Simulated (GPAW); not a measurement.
# Bands by layer and vacuum level of bilayer GeS2, part 3 of 4

How far below the vacuum do the levels of bilayer GeS2 lie, and where along the normal do they sit?

GPAW 26.7.0; DFT, PBEsol, PAW datasets of GPAW, plane waves, scalar-relativistic.

So far, gap on the k-mesh (eV): step 2 (the crystal that the slab is cut from) 1.04.

## 4. Bands by layer

The main run: bands along the zone's path, each state's share in the top and middle regions, the DOS and the planar potential.

Input file run.py:

```python
import json
import numpy as np
from ase import Atoms
from ase.parallel import paropen
from gpaw import GPAW, PW, FermiDirac, Mixer, MixerDif, setup_paths

setup_paths.insert(0, '.')
atoms = Atoms(['S', 'Ge', 'S', 'S', 'Ge', 'S'],
              cell=[[3.48735, 0.0, 0.0], [0.0, 3.48735, 0.0], [0.0, 0.0, 23.500185]],
              scaled_positions=[[0.5, 0.0, 0.681463], [0.5, 0.5, 0.621077], [0.0, 0.5, 0.560609], [0.5, 0.0, 0.439391], [0.0, 0.0, 0.378923], [-0.0, 0.5, 0.318537]],
              pbc=(True, True, True))
params = dict(mode=PW(420),
              xc='PBEsol',
              kpts={'size': (8, 8, 1), 'gamma': True},
              occupations=FermiDirac(0.02),
              nbands=-9,
              maxiter=200,
              txt='gs.txt',
              mixer=Mixer(0.05, 8, 80))
atoms.calc = calc = GPAW(**params)
atoms.get_potential_energy()
ef = calc.get_fermi_level()
nk, ns = len(calc.get_ibz_k_points()), calc.get_number_of_spins()
out = dict(free=atoms.get_potential_energy(force_consistent=True), ef=ef, nel=calc.get_number_of_electrons(), cell=atoms.cell[:], frac=atoms.get_scaled_positions(wrap=False),
           eig=[[calc.get_eigenvalues(k, s) for k in range(nk)] for s in range(ns)], forces=atoms.get_forces(apply_constraint=False))
out['v'] = calc.get_electrostatic_potential().mean(axis=(0, 1))
out['site_potential'] = calc.get_atomic_electrostatic_potentials()
dos = calc.dos(shift_fermi_level=False)
e = ef + np.arange(-30, 12, 0.05)
out['e'], out['dos'] = e - ef, dos.raw_dos(e, width=0.12)
kpts = [[0.5, 0.5, 0.0], [0.475, 0.475, 0.0], [0.45, 0.45, 0.0], [0.425, 0.425, 0.0], ..., [0.5, 0.464286, 0.0]]  # list cut here
bands = calc.fixed_density(kpts=kpts, symmetry='off', txt='bands.txt', convergence={'bands': -2})
out['band_e'] = [[bands.get_eigenvalues(k, s) for k in range(len(kpts))] for s in range(ns)]
bands.write('bands.gpw', mode='all')
with paropen('out.json', 'w') as f:
    json.dump(out, f, default=lambda a: a.tolist())
```

Started as:

```console
> gpaw-setup -f PBEsol S > setup.log
> gpaw-setup -f PBEsol Ge > setup.log
> OMP_NUM_THREADS=1 mpirun -n 4 gpaw python run.py > run.log
```

What it wrote:

```text
__  _  _
 | _ |_)|_||  |
 |__||  | ||/\| - 26.7.0

units:  Angstrom and eV
cores:  4
OpenMP: True

Versions:

Paths:

Git-hashes:

OMP_NUM_THREADS: 1

Environment variables:
  GPAW_CPUPY:          False
  GPAW_DEBUG:          False
  GPAW_MPI_BACKEND:    cgpaw
  GPAW_MPI_OPTIONS:    None
  GPAW_NO_C_EXTENSION: False
  GPAW_NO_GPU_MPI:     False
  GPAW_TRACE:          False
  GPAW_USE_GPUS:       False

Input parameters:
  mode=PW(ecut=420.0),
  kpts=MonkhorstPack(size=(8, 8, 1), gamma=True),
  maxiter=200,
  mixer=Pulay(name='pulay', nmaxold=8, beta=0.05, weight=80, sigma=0.015, g_ss=None),
  nbands=-9,
  occupations=Occupations(name='fermi-dirac', width=0.02, fixmagmom=False),
  xc=XC(name='PBEsol')

Diagonalizing LCAO Hamiltonian
Converting LCAO to pw mode
   .--------.
  /|        |
 * |        |
 | |        |
 | |        |
 | |        |
 | |        |
 | |        |
 | |        |
 | |        |
 | |        |
 | |  S     |
 | |   Ge   |
 | |        |
 |S|        |
 | |        |
 | |        |
 | |        |
 | |  S     |
 | |        |
 Ge|        |
 |S|        |
 | |        |
 | |        |
 | |        |
 | |        |
 | |        |
 | |        |
 | |        |
 | .--------.
 |/        /
 *--------*

Atoms  # Å, Bohr magnetons
|   | symbol |        x |        y |         z |    initial magnetic moments |
|---|--------|----------|----------|-----------|-----------------------------|
| 0 |      S | 1.743675 | 0.000000 | 16.014507 | ( 0.0000,  0.0000,  0.0000) |
| 1 |     Ge | 1.743675 | 1.743675 | 14.595424 | ( 0.0000,  0.0000,  0.0000) |
| 2 |      S | 0.000000 | 1.743675 | 13.174415 | ( 0.0000,  0.0000,  0.0000) |
| 3 |      S | 1.743675 | 0.000000 | 10.325770 | ( 0.0000,  0.0000,  0.0000) |
| 4 |     Ge | 0.000000 | 0.000000 |  8.904761 | ( 0.0000,  0.0000,  0.0000) |
| 5 |      S | 0.000000 | 1.743675 |  7.485678 | ( 0.0000,  0.0000,  0.0000) |

Unit cell  # Å
| periodic |        x |        y |         z |   lengths |    angles |
|----------|----------|----------|-----------|-----------|-----------|
|      yes | 3.487350 | 0.000000 |  0.000000 |  3.487350 | 90.000000 |
|      yes | 0.000000 | 3.487350 |  0.000000 |  3.487350 | 90.000000 |
|      yes | 0.000000 | 0.000000 | 23.500185 | 23.500185 | 90.000000 |

Number of symmetries: 4
Symmetry operations  # r_c * U_cc + t_c -> r_c
|   | kind |            matrix            |
|---|------|------------------------------|
| 0 |  E   |  1, 0, 0,  0, 1, 0,  0, 0, 1 |
| 1 |  σ   |  1, 0, 0,  0,-1, 0,  0, 0, 1 |
| 2 |  σ   | -1, 0, 0,  0, 1, 0,  0, 0, 1 |
| 3 |  C2  | -1, 0, 0,  0,-1, 0,  0, 0, 1 |

BZ-sampling:
  Number of BZ points: 64
  Number of IBZ points: 25

  Monkhorst-Pack size: [8, 8, 1]
  Monkhorst-Pack shift: [0.0625, 0.0625, 0.0]

K-points  # in reciprocal-cell coordinates
|     |                                coordinates |     weight |
|-----|--------------------------------------------|------------|
|   0 | (  0.00000000,   0.00000000,   0.00000000) | 0.01562500 |
|   1 | (  0.00000000,   0.12500000,   0.00000000) | 0.03125000 |
|   2 | (  0.00000000,   0.25000000,   0.00000000) | 0.03125000 |
|   3 | (  0.00000000,   0.37500000,   0.00000000) | 0.03125000 |
|   4 | (  0.00000000,   0.50000000,   0.00000000) | 0.01562500 |
|   5 | (  0.12500000,   0.00000000,   0.00000000) | 0.03125000 |
|   6 | (  0.12500000,   0.12500000,   0.00000000) | 0.06250000 |
|   7 | (  0.12500000,   0.25000000,   0.00000000) | 0.06250000 |
|   8 | (  0.12500000,   0.37500000,   0.00000000) | 0.06250000 |
|   9 | (  0.12500000,   0.50000000,   0.00000000) | 0.03125000 |
| ... |                                            |            |
|  24 | (  0.50000000,   0.50000000,   0.00000000) | 0.01562500 |

Plane wave coefficients: 5656
Cutoff: 420.0 eV

Spin-components: 1 (collinear spins)
Bands:           25
Projectors:      30
Spin-degeneracy: 2
Datatype:        complex128

  Storage: CPU
  Wave functions: 55_390_000 bytes (13_847_500 per core)
  Projectors: 55_390_000 bytes (13_847_500 per core)

Parallelization:
  kpt:    4
  domain: 1
  band:   1

Density:
  Valence electrons: 32.0
  Components: 1
  Grid points: [ 18  18 112]
  Charge: 0.0  # |e|

Potential:
  Grid points: [ 18  18 112]

species:
  S:
    name:    Sulfur
    Z:       16.0
    valence: 6
    core:    10
    charge:  0.0  # [|e|]
    compensation charges:
      type: gauss
      rc: 0.24  # [Å]
      lmax: 2
    cutoffs:
      filter: 1.77  # [Å]
      core: 1.66  # [Å]
    projectors
    | kind |    occ | energy [eV] | rcut [Å] |
    |------|--------|-------------|----------|
    |   3s |  2.000 |     -17.192 |    0.974 |
    |   3p |  4.000 |      -6.978 |    0.979 |
    |    s |        |      10.020 |    0.974 |
    |    p |        |      20.234 |    0.979 |
    |    d |        |       0.000 |    0.900 |

    Using partial waves for S as LCAO basis

  Ge:
    name:    Germanium
    Z:       32.0
    valence: 4
    core:    28
    charge:  0.0  # [|e|]
    compensation charges:
      type: gauss
      rc: 0.32  # [Å]
      lmax: 2
    cutoffs:
      filter: 1.77  # [Å]
      core: 3.42  # [Å]
    projectors
    | kind |    occ | energy [eV] | rcut [Å] |
    |------|--------|-------------|----------|
    |   4s |  2.000 |     -11.738 |    1.005 |
    |   4p |  2.000 |      -3.898 |    1.005 |
    |    s |        |      15.473 |    1.005 |
    |    p |        |      23.314 |    1.005 |
    |    d |        |       0.000 |    1.005 |

    Using partial waves for Ge as LCAO basis

Reference energy: -157472.317195  # eV

eigensolver:
  PPCG
  Converge bands: occupied
  niter=2

density mixing:
  Pulay-Mixer
  Linear mixing parameters: 0.05
  Old densities: 8
  Fourier metric: weight=80, sigma=0.015

occupation numbers:
  Fermi-Dirac:
    width: 0.0200  # eV

poisson solver:
  ecut: 3360.0  # eV

xc functional:
  name: PBEsol with 2 nearest neighbor stencil

Initialization done in: 3.946 s

convergence criteria:
- Maximum [total energy] change in last 3 cyles: 0.0005 eV / valence electron
- Maximum integral of absolute [dens]ity change: 0.0001 electrons / valence electron
- Maximum integral of absolute [eigenst]ate change: 4e-08 eV^2 / valence electron
maximum number of iterations: 200

SCF iterations
|iter     |     time |      energy | eigst |  dens |
|---------|----------|-------------|-------|-------|
|iter:   1|       0s |  -29.837724 | -0.10 |       |
|iter:   2|       3s |  -29.701755 | -1.68 | -0.94 |
|iter:   3|       6s |  -29.074326 | -1.84 | -0.97 |
|iter:   4|       8s |  -29.032306 | -2.66 | -1.26 |
|iter:   5|      11s |  -28.993674 | -2.29 | -1.39 |
|iter:   6|      14s |  -29.004572 | -2.98 | -1.79 |
|iter:   7|      17s |  -28.983099 | -3.15 | -1.88 |
|iter:   8|      20s |  -28.983046 | -4.35 | -2.61 |
|iter:   9|      23s |  -28.982932c| -5.42 | -2.79 |
|iter:  10|      26s |  -28.982898c| -5.36 | -2.89 |
|iter:  11|      29s |  -28.982893c| -6.37 | -3.50 |
|iter:  12|      31s |  -28.982894c| -7.11 | -3.65 |
|iter:  13|      34s |  -28.982894c| -7.20 | -3.77 |
|iter:  14|      36s |  -28.982894c| -7.73c| -4.20c|

Converged in 14 steps
SCF loop duration: 38.434 s (2.745 s/step)
Energy contributions relative to reference atoms: (reference = -157472.317195)

Energy contributions:
  Kinetic:          40.906482
  Coulomb:         -39.232198
  Zero:              0.179956
  External:          0.000000
  Xc:              -30.837133
  Entropy:          -0.000000
  Spinorbit:         0.000000
  ----------------------------
  Free energy:     -28.982894
  Extrapolated:    -28.982894

dipole moment: (-33.722848, -33.722848, 0.001475)  # |e|*Ang

Fermi level: -0.470
Eigenvalues  # (at kpt = [0.000, 0.000, 0.000])
| band index |      eig [eV] | occ [0-2] |
|------------|---------------|-----------|
|          0 |       -15.826 |     2.000 |
|        ... |               |           |
|          8 |        -4.147 |     2.000 |
|          9 |        -4.098 |     2.000 |
|         10 |        -3.582 |     2.000 |
|         11 |        -2.752 |     2.000 |
|         12 |        -1.591 |     2.000 |
|         13 |        -1.465 |     2.000 |
|         14 |        -1.404 |     2.000 |
|         15 |        -1.317 |     2.000 |
|         16 |         0.178 |     0.000 |
|         17 |         0.688 |     0.000 |
|         18 |         0.811 |     0.000 |
|         19 |         0.933 |     0.000 |
|         20 |         4.124 |     0.000 |
|         21 |         4.207 |     0.000 |
|         22 |         4.543 |     0.000 |
|         23 |         4.699 |     0.000 |
|         24 |         4.894 |     0.000 |

Gap: 1.189 eV
Transition (v -> c):
  (s=0, k=4, n=15, [0.00, 0.50, 0.00]) -> (s=0, k=0, n=16, [0.00, 0.00, 0.00])
Direct/indirect transitions are different
Direct gap: 1.495 eV
Transition at: (s=0, k=0, n=15, [0.00, 0.00, 0.00])

Forces  # eV/Ang
|       x |       y |        z |
|---------|---------|----------|
| 0.00000 | 0.00000 | -0.01809 |  # S    0
| 0.00000 | 0.00000 | -0.00826 |  # Ge   1
| 0.00000 | 0.00000 |  0.00397 |  # S    2
| 0.00000 | 0.00000 | -0.00412 |  # S    3
| 0.00000 | 0.00000 |  0.00826 |  # Ge   4
| 0.00000 | 0.00000 |  0.01813 |  # S    5

Force computation time: 0.378  # s
```

The job ended after 5.1 min (4 MPI ranks of Intel Xeon Platinum 8259CL at 2.50GHz (Skylake/Cascade Lake), shared host).

Numbers from this step:

| Quantity | Value |
| --- | --- |
| free energy | -28.98 eV |
| Fermi energy | -0.4703 eV |
| gap on the k-mesh | 1.189 eV |
| ionisation potential, upper face | 5.648 eV |
| upper vacuum level less the lowest empty level (Kohn–Sham affinity) | 4.459 eV |
| ionisation potential, lower face | 5.648 eV |

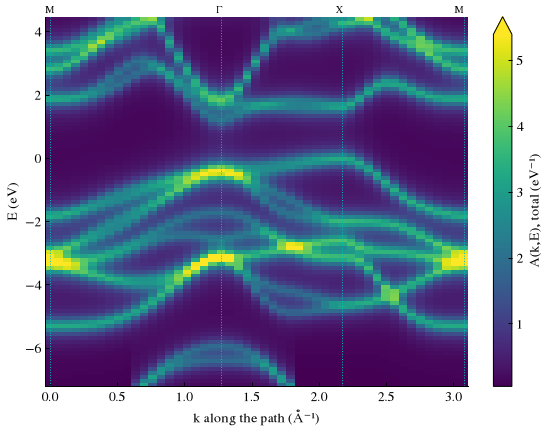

A(k,E), total over k along the path and E. Zero: valence-band maximum.

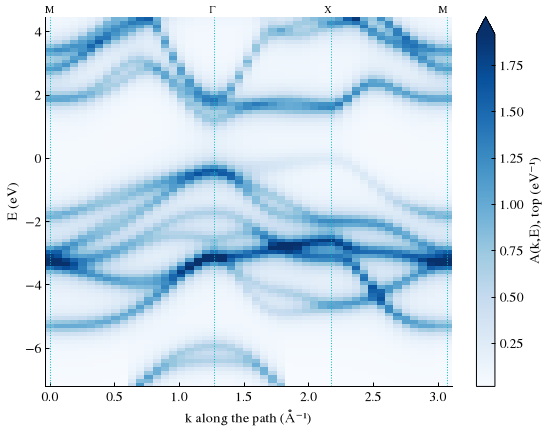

A(k,E), top over k along the path and E. Zero: valence-band maximum.

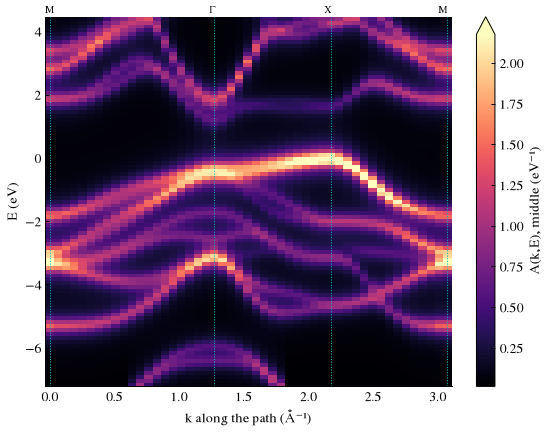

A(k,E), middle over k along the path and E. Zero: valence-band maximum.

Peaks of A(k,E) at the labelled points: for each region the eleven nearest the zero at most, each over 6 % of that point's highest, and the highest may be left out; weight and spread sum the levels within three half widths or 0.3 eV, so near peaks share levels. Peaks of the spectral function, the first 40 of 63 rows:

| point | weight on | E (eV) | A (1/eV) | weight near the peak | rms spread of levels (eV) |
| --- | --- | --- | --- | --- | --- |
| M | total | -5.3 | 3.282 | 2 | 0 |
| M | total | -3.28 | 6.842 | 6 | 0.162 |
| M | total | -1.84 | 3.417 | 2 | 0 |
| M | total | 1.86 | 3.403 | 2 | 0 |
| M | total | 2.8 | 3.668 | 4 | 0.298 |
| M | total | 3.38 | 3.578 | 4 | 0.298 |
| M | top | -5.3 | 0.911 | 0.553 | 0 |
| M | top | -3.28 | 2.268 | 1.913 | 0.153 |
| M | top | -1.84 | 0.935 | 0.541 | 0 |
| M | top | 1.86 | 1.079 | 0.636 | 0 |
| M | top | 2.8 | 1.088 | 1.225 | 0.298 |
| M | top | 3.38 | 1.135 | 1.225 | 0.298 |
| M | middle | -5.3 | 1.46 | 0.895 | 0 |
| M | middle | -3.32 | 2.333 | 2.174 | 0.176 |
| M | middle | -3.04 | 2.023 | 2.174 | 0.176 |
| M | middle | -1.84 | 1.548 | 0.918 | 0 |
| M | middle | 1.86 | 1.245 | 0.727 | 0 |
| M | middle | 2.8 | 1.494 | 1.551 | 0.298 |
| M | middle | 3.38 | 1.311 | 1.551 | 0.298 |
| Γ | total | -6.4 | 1.874 | 2 | 0.24 |
| Γ | total | -5.94 | 1.885 | 2 | 0.24 |
| Γ | total | -3.14 | 6.381 | 5 | 0.232 |
| Γ | total | -2.6 | 2.489 | 4 | 0.241 |
| Γ | total | -1.74 | 1.986 | 1 | 0 |
| Γ | total | -0.42 | 5.438 | 4 | 0.1 |
| Γ | total | 1.2 | 2.198 | 2 | 0.255 |
| Γ | total | 1.82 | 4.135 | 3 | 0.1 |
| Γ | top | -6.4 | 0.614 | 0.674 | 0.24 |
| Γ | top | -5.94 | 0.653 | 0.674 | 0.24 |
| Γ | top | -3.14 | 2.173 | 1.666 | 0.227 |
| Γ | top | -2.6 | 0.806 | 1.458 | 0.233 |
| Γ | top | -1.74 | 0.638 | 0.324 | 0 |
| Γ | top | -0.42 | 1.661 | 1.118 | 0.073 |
| Γ | top | 1.2 | 0.772 | 0.756 | 0.254 |
| Γ | top | 1.8 | 1.417 | 1.048 | 0.104 |
| Γ | middle | -6.4 | 0.646 | 0.652 | 0.239 |
| Γ | middle | -5.94 | 0.58 | 0.652 | 0.239 |
| Γ | middle | -3.14 | 2.034 | 1.667 | 0.242 |
| Γ | middle | -2.6 | 0.877 | 1.084 | 0.25 |
| Γ | middle | -1.74 | 0.709 | 0.352 | 0 |

The planar mean, electrostatic potential oscillates, so the rows of the table below give means over windows of 2.5 Å about each position, cut where the curve ends. Its maxima inside the range that stand out by 2 % of the span (Å: eV): 8.2: -3.37, 9.7: -3.34, 11.8: 4.96, 13.8: -3.34, 15.3: -3.37. Its minima: 7.4: -11.9, 8.9: -12.0, 10.3: -12.0, 13.2: -12.0, 14.6: -12.0, 16.1: -11.9.

From the valence-band maximum. Planar mean, electrostatic potential against z; means over each step:

| z (Å) | planar mean, electrostatic potential (eV) |
| --- | --- |
| 0.0 | 5.65 |
| 2.5 | 5.65 |
| 5.0 | 5.56 |
| 7.5 | -4.11 |
| 10.0 | -6.08 |
| 12.5 | -1.21 |
| 15.0 | -7.50 |
| 17.5 | 3.64 |
| 20.0 | 5.65 |
| 22.5 | 5.65 |

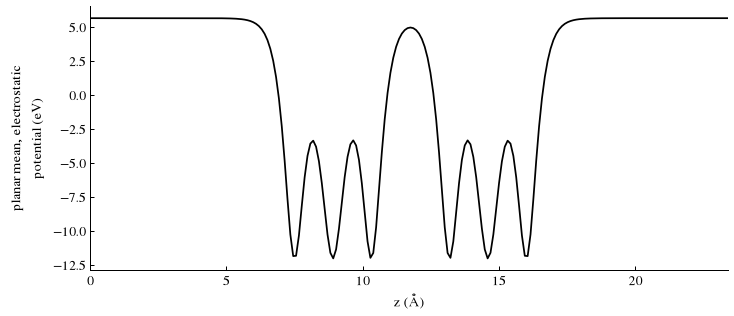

Planar mean, electrostatic potential against z.

The DOS has structure finer than the step of the table below, so its rows give means over 1 eV, whole bins alone (the curve runs from -16.1 to 4.64 eV). Peaks (eV: height): -12.5: 10.3, -3.7: 7.12, -3.1: 7.13, -2.7: 6.34, -2.0: 5.87, -1.7: 5.57, 4.1: 7.50.

DOS against E, zero at the valence-band maximum; means over each step:

| E (eV) | DOS (states/eV/cell) |
| --- | --- |
| -15 | 0.444 |
| -14 | 2.03 |
| -13 | 2.81 |
| -12 | 2.72 |
| -11 | 0 |
| -10 | 0.0271 |
| -9 | 0.700 |
| -8 | 1.76 |
| -7 | 1.12 |
| -6 | 0.407 |
| -5 | 2.62 |
| -4 | 4.00 |
| -3 | 5.02 |
| -2 | 3.83 |
| -1 | 3.07 |
| 0 | 1.46 |
| 1 | 0.222 |
| 2 | 3.04 |
| 3 | 1.92 |
| 4 | 4.24 |

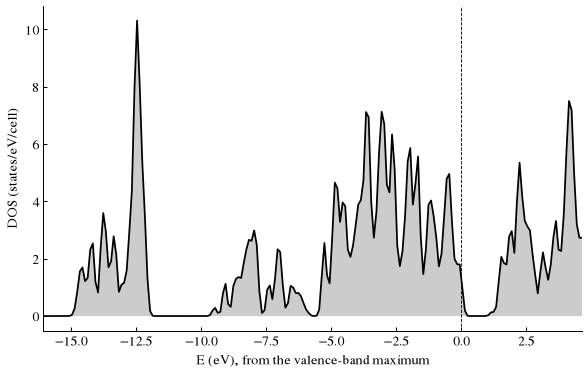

DOS against E.

Electrostatic potential energy averaged over the atom's compensation charge by atom:

| atom | electrostatic potential energy averaged over the atom's compensation charge (eV) |
| --- | --- |
| S1 | -188 |
| Ge2 | -115 |
| S3 | -188 |
| S4 | -188 |
| Ge5 | -115 |
| S6 | -188 |

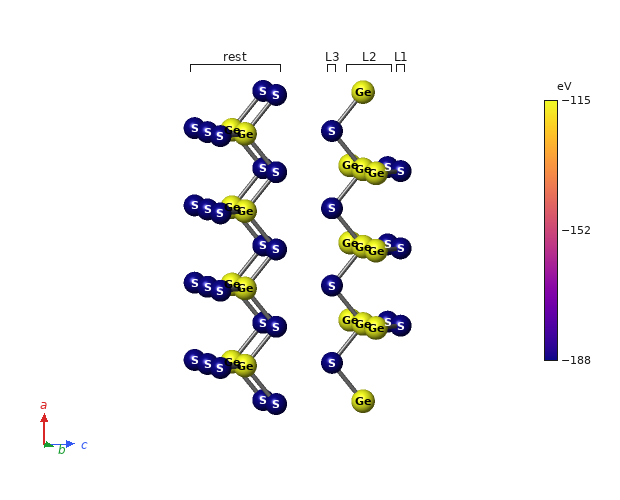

Atoms coloured by electrostatic potential energy averaged over the atom's compensation charge. 3×1×1 cells are drawn. Some periodic images of atoms are drawn too.

States with weight above 0.08 nearest the zero at M of the zone, within the window kept, -7.4 to 4.4 eV (levels that the program groups as degenerate share a row):

| E (eV) | weight, total | weight, top | weight, middle |
| --- | --- | --- | --- |
| -5.31 | 2.00 | 0.55 | 0.90 |
| -3.37 | 2.00 | 0.56 | 0.88 |
| -3.25 | 2.00 | 0.78 | 0.43 |
| -2.99 | 2.00 | 0.57 | 0.86 |
| -1.83 | 2.00 | 0.54 | 0.92 |
| 1.86 | 2.00 | 0.64 | 0.73 |
| 2.80 | 2.00 | 0.59 | 0.83 |
| 3.40 | 2.00 | 0.64 | 0.72 |

States with weight above 0.08 nearest the zero at Γ of the zone, within the window kept, -7.4 to 4.4 eV (levels that the program groups as degenerate share a row):

| E (eV) | weight, total | weight, top | weight, middle |
| --- | --- | --- | --- |
| -2.57 | 1.00 | 0.32 | 0.36 |
| -1.74 | 1.00 | 0.32 | 0.35 |
| -0.58 | 1.00 | 0.14 | 0.73 |
| -0.45 | 1.00 | 0.42 | 0.15 |
| -0.39 | 1.00 | 0.42 | 0.16 |
| -0.31 | 1.00 | 0.14 | 0.72 |
| 1.19 | 1.00 | 0.35 | 0.29 |
| 1.70 | 1.00 | 0.40 | 0.20 |
| 1.82 | 1.00 | 0.29 | 0.42 |
| 1.94 | 1.00 | 0.36 | 0.28 |

States with weight above 0.08 nearest the zero at X of the zone, within the window kept, -7.4 to 4.4 eV (levels that the program groups as degenerate share a row):

| E (eV) | weight, total | weight, top | weight, middle |
| --- | --- | --- | --- |
| -4.65 | 2.00 | 0.69 | 0.63 |
| -3.15 | 2.00 | 0.73 | 0.53 |
| -2.62 | 2.00 | 0.99 | 0.02 |
| -2.01 | 2.00 | 0.67 | 0.66 |
| -0.03 | 2.00 | 0.13 | 1.73 |
| 1.62 | 2.00 | 0.85 | 0.31 |
| 4.25 | 2.00 | 0.67 | 0.67 |

The largest force component on a free atom is 0.018 eV/Å, so the atoms are at rest for these settings too.

(Part 3 of 4 ends here.)

[Logs are printed without paths, hosts, clocks, repeated set-up lines and the standing remarks that a program may print on its own settings, such as how far it seeks lower states.]

[Hosts, paths, dates, database ids (printed as entryN), source tags and the programs' standing remarks are cut or masked in the printed files.]

[Maps of the electrostatic potential energy from the unnamed code leave out the sawtooth potential of an applied field or a dipole correction, so their vacuum need not be flat; work functions include it.]
